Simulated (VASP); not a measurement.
# Which magnetic order does ZnCr2S4 (Kalininite) take?, part 3 of 3

Is ZnCr2S4 (Kalininite) a ferromagnet or an antiferromagnet at this level? The start is a cell from a database of measured crystal structures.

VASP 6.6.1, plane waves and PAW; the level of theory is named at each step.

Still holding for the runs below: The magnetic state follows from one typed start and may not be the lowest.

So far, largest spin moment in the PAW sphere (μB): step 2 (magnetic order, start order ferro, PBE, DFT+U, from parallel moments) 3.11; step 3 (magnetic order, start order antiferro) 3.04.

## 4. Magnetic order, start order ferri

Level of this step: PBE, DFT+U (Cr d 3.5 eV), spin-polarised, from moments of both signs; plane waves and PAW (Zn, Cr_pv, S) (VASP).

The input, INCAR:

```
SYSTEM = ZnCr2S4
PREC = Normal
ENCUT = 350
EDIFF = 1E-06
NELM = 150
ISMEAR = -1
SIGMA = 0.1
LREAL = .FALSE.
ALGO = Normal
GGA = PE
NBANDS = 77
ISPIN = 2
MAGMOM = 0 0 3 3 3 -3 0 0 0 0 0 0 0 0
LDAU = .TRUE.
LDAUTYPE = 2
LDAUL = -1 2 -1
LDAUU = 0 3.5 0
LDAUJ = 0 0 0
LDAUPRINT = 1
LASPH = .TRUE.
LMAXMIX = 4
LORBIT = 11
LWAVE = .FALSE.
LCHARG = .FALSE.
KPAR = 4
AMIX = 0.2
BMIX = 1E-04
AMIX_MAG = 0.8
BMIX_MAG = 1E-04
```

The input, POSCAR:

```
ZnCr2S4
1.0
    0.0000000000      4.9930000000      4.9930000000
    4.9930000000      0.0000000000      4.9930000000
    4.9930000000      4.9930000000      0.0000000000
Zn Cr S
2 4 8
Direct
    0.0000000000      0.0000000000      0.0000000000
    0.2500000000      0.2500000000      0.2500000000
    0.6250000000      0.6250000000      0.6250000000
    0.1250000000      0.6250000000      0.6250000000
    0.6250000000      0.6250000000      0.1250000000
    0.6250000000      0.1250000000      0.6250000000
    0.3842000000      0.3842000000      0.3842000000
    0.4026000000      0.8658000000      0.8658000000
    0.3842000000      0.3842000000      0.8474000000
    0.8658000000      0.4026000000      0.8658000000
    0.8474000000      0.3842000000      0.3842000000
    0.8658000000      0.8658000000      0.8658000000
    0.3842000000      0.8474000000      0.3842000000
    0.8658000000      0.8658000000      0.4026000000
```

The input, KPOINTS:

```
Automatic mesh
0
Gamma
4 4 4
0 0 0
```

Potentials, in the order of the species: Zn, Cr_pv and S (PBE family, release 64).

Command:

```
$ mpirun -np 4 vasp_std
```

Output:

```text
[... set-up lines as in an earlier step ...]
 entering main loop
       N       E                     dE             d eps       ncg     rms          rms(c)
DAV:   1     0.112217589622E+04    0.11222E+04   -0.47655E+04  4316   0.128E+03
DAV:   2     0.816820933904E+02   -0.10405E+04   -0.99308E+03  4004   0.393E+02
DAV:   3    -0.695666894462E+02   -0.15125E+03   -0.14320E+03  4824   0.146E+02
DAV:   4    -0.788143383701E+02   -0.92476E+01   -0.91483E+01  4792   0.354E+01
[...]
DAV:  16    -0.753969181848E+02   -0.30961E-04   -0.68398E-05  4915   0.818E-02    0.145E-02
DAV:  17    -0.753969200515E+02   -0.18668E-05   -0.23557E-05  4864   0.195E-02    0.983E-03
DAV:  18    -0.753969200636E+02   -0.12011E-07   -0.15112E-06  2776   0.542E-03
   1 F= -.75396920E+02 E0= -.75396621E+02  d E =-.598197E-03  mag=     6.0000
```

Elapsed: 85 s, on 4 MPI ranks of AMD EPYC 7R43, shared host; peak memory 1.2 GiB; 5.5 min of CPU time.

Parts of OUTCAR (step 4):

```text
  Total        6.3876957      6.3876957      6.3876957      0.4003758      0.4003758     -0.4003758
  in kB       41.1093024     41.1093024     41.1093024      2.5766991      2.5766991     -2.5766991
  external PRESSURE =      41.1093024 kB  Pullay stress =       0.0000000 kB

 POSITION                                       TOTAL-FORCE (eV/Angst)
 -----------------------------------------------------------------------------------
      0.00000      0.00000      0.00000        -0.012717      0.012717     -0.012717
      2.49650      2.49650      2.49650         0.012717     -0.012717      0.012717
      6.24125      6.24125      6.24125        -0.000000      0.000000      0.000000
      6.24125      3.74475      3.74475        -0.000000      0.000000      0.000000
      3.74475      3.74475      6.24125        -0.000000      0.000000      0.000000
      3.74475      6.24125      3.74475        -0.000000      0.000000      0.000000
      3.83662      3.83662      3.83662        -0.119391     -0.133353     -0.119391
      8.64588      6.33312      6.33312         0.119391     -0.119391     -0.133353
      6.14938      6.14938      3.83662         0.133353      0.119391     -0.119391
      6.33312      8.64588      6.33312        -0.061843      0.061843     -0.061843
      3.83662      6.14938      6.14938        -0.119391      0.119391      0.133353
      8.64588      8.64588      8.64588         0.119391      0.133353      0.119391
      6.14938      3.83662      6.14938         0.061843     -0.061843      0.061843
      6.33312      6.33312      8.64588        -0.133353     -0.119391      0.119391
 -----------------------------------------------------------------------------------
    total drift:                                0.000000      0.000000      0.000000

  FREE ENERGIE OF THE ION-ELECTRON SYSTEM (eV)
  ---------------------------------------------------
  free  energy   TOTEN  =       -75.3969200636 eV

  energy  without entropy=      -75.3963218667  energy(sigma->0) =      -75.39662097

 magnetization (x)
# of ion       s       p       d       tot
------------------------------------------
    1        0.004   0.006  -0.003   0.007
    2        0.004   0.006  -0.003   0.007
    3        0.034   0.036   3.001   3.071
    4        0.034   0.036   3.001   3.071
    5        0.034   0.036   3.001   3.071
    6       -0.019  -0.026  -2.952  -2.997
    7       -0.003  -0.036   0.000  -0.039
    8       -0.003  -0.036   0.000  -0.039
    9       -0.003  -0.036   0.000  -0.039
   10       -0.008  -0.096   0.000  -0.104
   11       -0.003  -0.036   0.000  -0.039
   12       -0.003  -0.036   0.000  -0.039
   13       -0.008  -0.096   0.000  -0.104
   14       -0.003  -0.036   0.000  -0.039
--------------------------------------------------
tot          0.058  -0.312   6.044   5.790

[... 2 parts as in an earlier step ...]

[... 1 further part left out ...]
[key lines of the parts left out:]
E-fermi :   5.4538
```

Spin moment in the PAW sphere by atom:

| atom | spin moment in the PAW sphere (μB) |
| --- | --- |
| Zn1 | 0.01 |
| Zn2 | 0.01 |
| Cr3 | 3.07 |
| Cr4 | 3.07 |
| Cr5 | 3.07 |
| Cr6 | -3.00 |
| S7 | -0.04 |
| S8 | -0.04 |
| S9 | -0.04 |
| S10 | -0.10 |
| S11 | -0.04 |
| S12 | -0.04 |
| S13 | -0.10 |
| S14 | -0.04 |

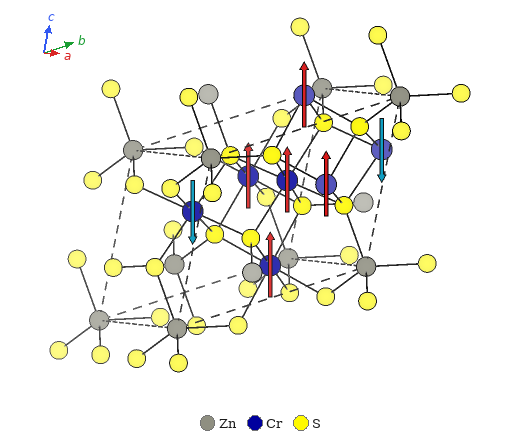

Spin moment in the PAW sphere as arrows, the longest 3.07 μB. Up and down stand for the sign. Arrows give size and sign along the axis of quantisation, drawn up and down the page. The two directions have two colours. Some periodic images of atoms are drawn too.

The largest moment at the end is 3.07 μB, and the moments of the cell sum to 6.00 μB.

## 5. Summary

This step: collinear magnetic orders, PBE, DFT+U (Cr d 3.5 eV); plane waves and PAW (VASP 6.6.1).

No new run; the numbers come from the runs before.

Numbers from this step:

| Quantity | Value |
| --- | --- |
| mean moment in the lowest run | 3.107 μB |

Orders, by row:

| order | signs | energy above the lowest (meV/magnetic atom) | total moment (μB) | mean moment on carriers (μB) | gap on the mesh (eV) | signs at the end, of the atoms given a moment |
| --- | --- | --- | --- | --- | --- | --- |
| ferro | ++++ | 0 | 12 | 3.107 | 1.003 | ++++ |
| antiferro | ++-- | 34.09 | 0 | 3.035 | 1.342 | ++-- |
| ferri | +++- | 25.59 | 6 | 3.053 | 1.319 | +++- |

## 6. What came out

- lowest order: fm
- mean moment in the lowest run: 3.11 μB

What this shows: The lowest run started as ferro and holds 3.11 μB on average over the atoms that were given a moment; the next state, from ferri, lies 25.6 meV a magnetic atom higher. It ends with the signs ++++ and a net moment of 12.00 μB a cell: all moments parallel. The cell was not relaxed for each state; their pressures run from 4.1 to 4.2 GPa, which can move the order. Only these collinear orders were tried, and their comparison leaves spin-orbit coupling out.

[Lines on the potential files, build, host, timing and source positions are cut from VASP's logs without a mark.]

[Logs are printed without paths, hosts, clocks, repeated set-up lines and the standing remarks that a program may print on its own settings, such as how far it seeks lower states.]

[Hosts, paths, dates, database ids (printed as entryN), source tags and the programs' standing remarks are cut or masked in the printed files.]

[Runs that stopped without an error message from VASP are left out.]

[In band tables of VASP the shares of atoms and orbitals are scaled to a sum of 1 inside the atoms' spheres.]
